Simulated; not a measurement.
# SrCl₂: zone-centre modes as displacements

SrCl₂ in the cubic space group Fm3̄m. The arrows show how the atoms move in two of the vibrations at the zone centre; half a period later all arrows turn round. Modes computed with LDA by linear response (a plane-wave cutoff of 762 eV and 6 × 6 × 6 k-points), at the computed lattice constants.

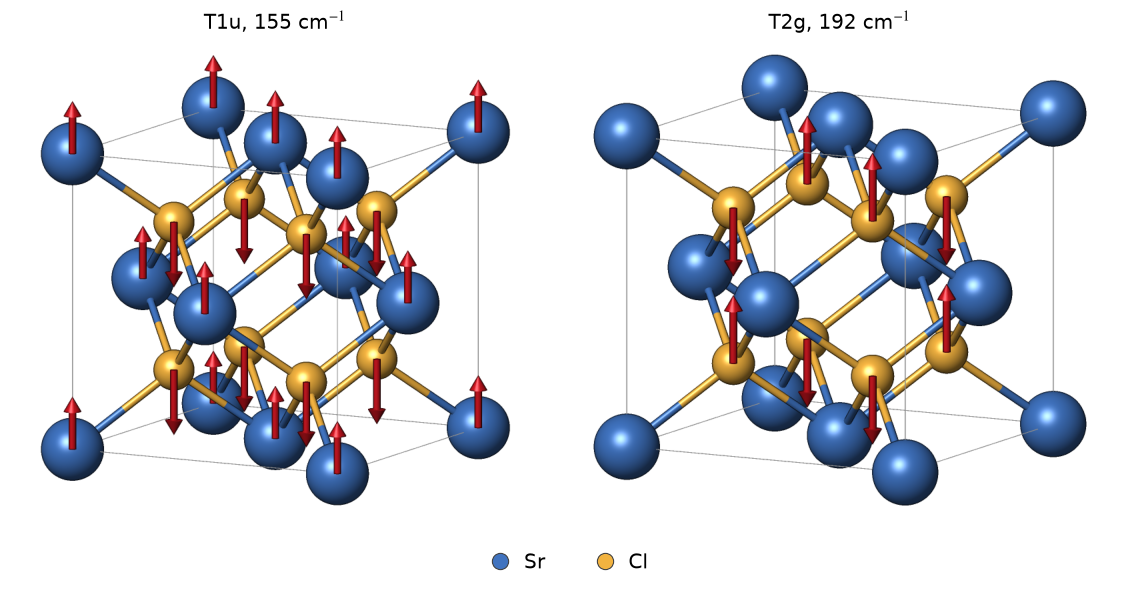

- The T1u mode at 155 cm⁻¹ is threefold, so the motion can also point elsewhere; in it Cl has 55 % of the kinetic energy.
- The T2g mode at 192 cm⁻¹ is threefold, so the motion can also point elsewhere; in it the Sr atom stays at rest and the Cl atoms move. It is seen in Raman scattering.
- The electric field that a polar vibration sets up near the zone centre splits off a longitudinal mode at a higher frequency, which isn't drawn here.

Cost of the run (DFPT phonons and Raman tensors, LDA, SrCl2, 3 atoms, k-mesh 6×6×6, cutoff 761.9 eV): 79 s of wall time on 4 threads of Arm Neoverse V1, shared host.
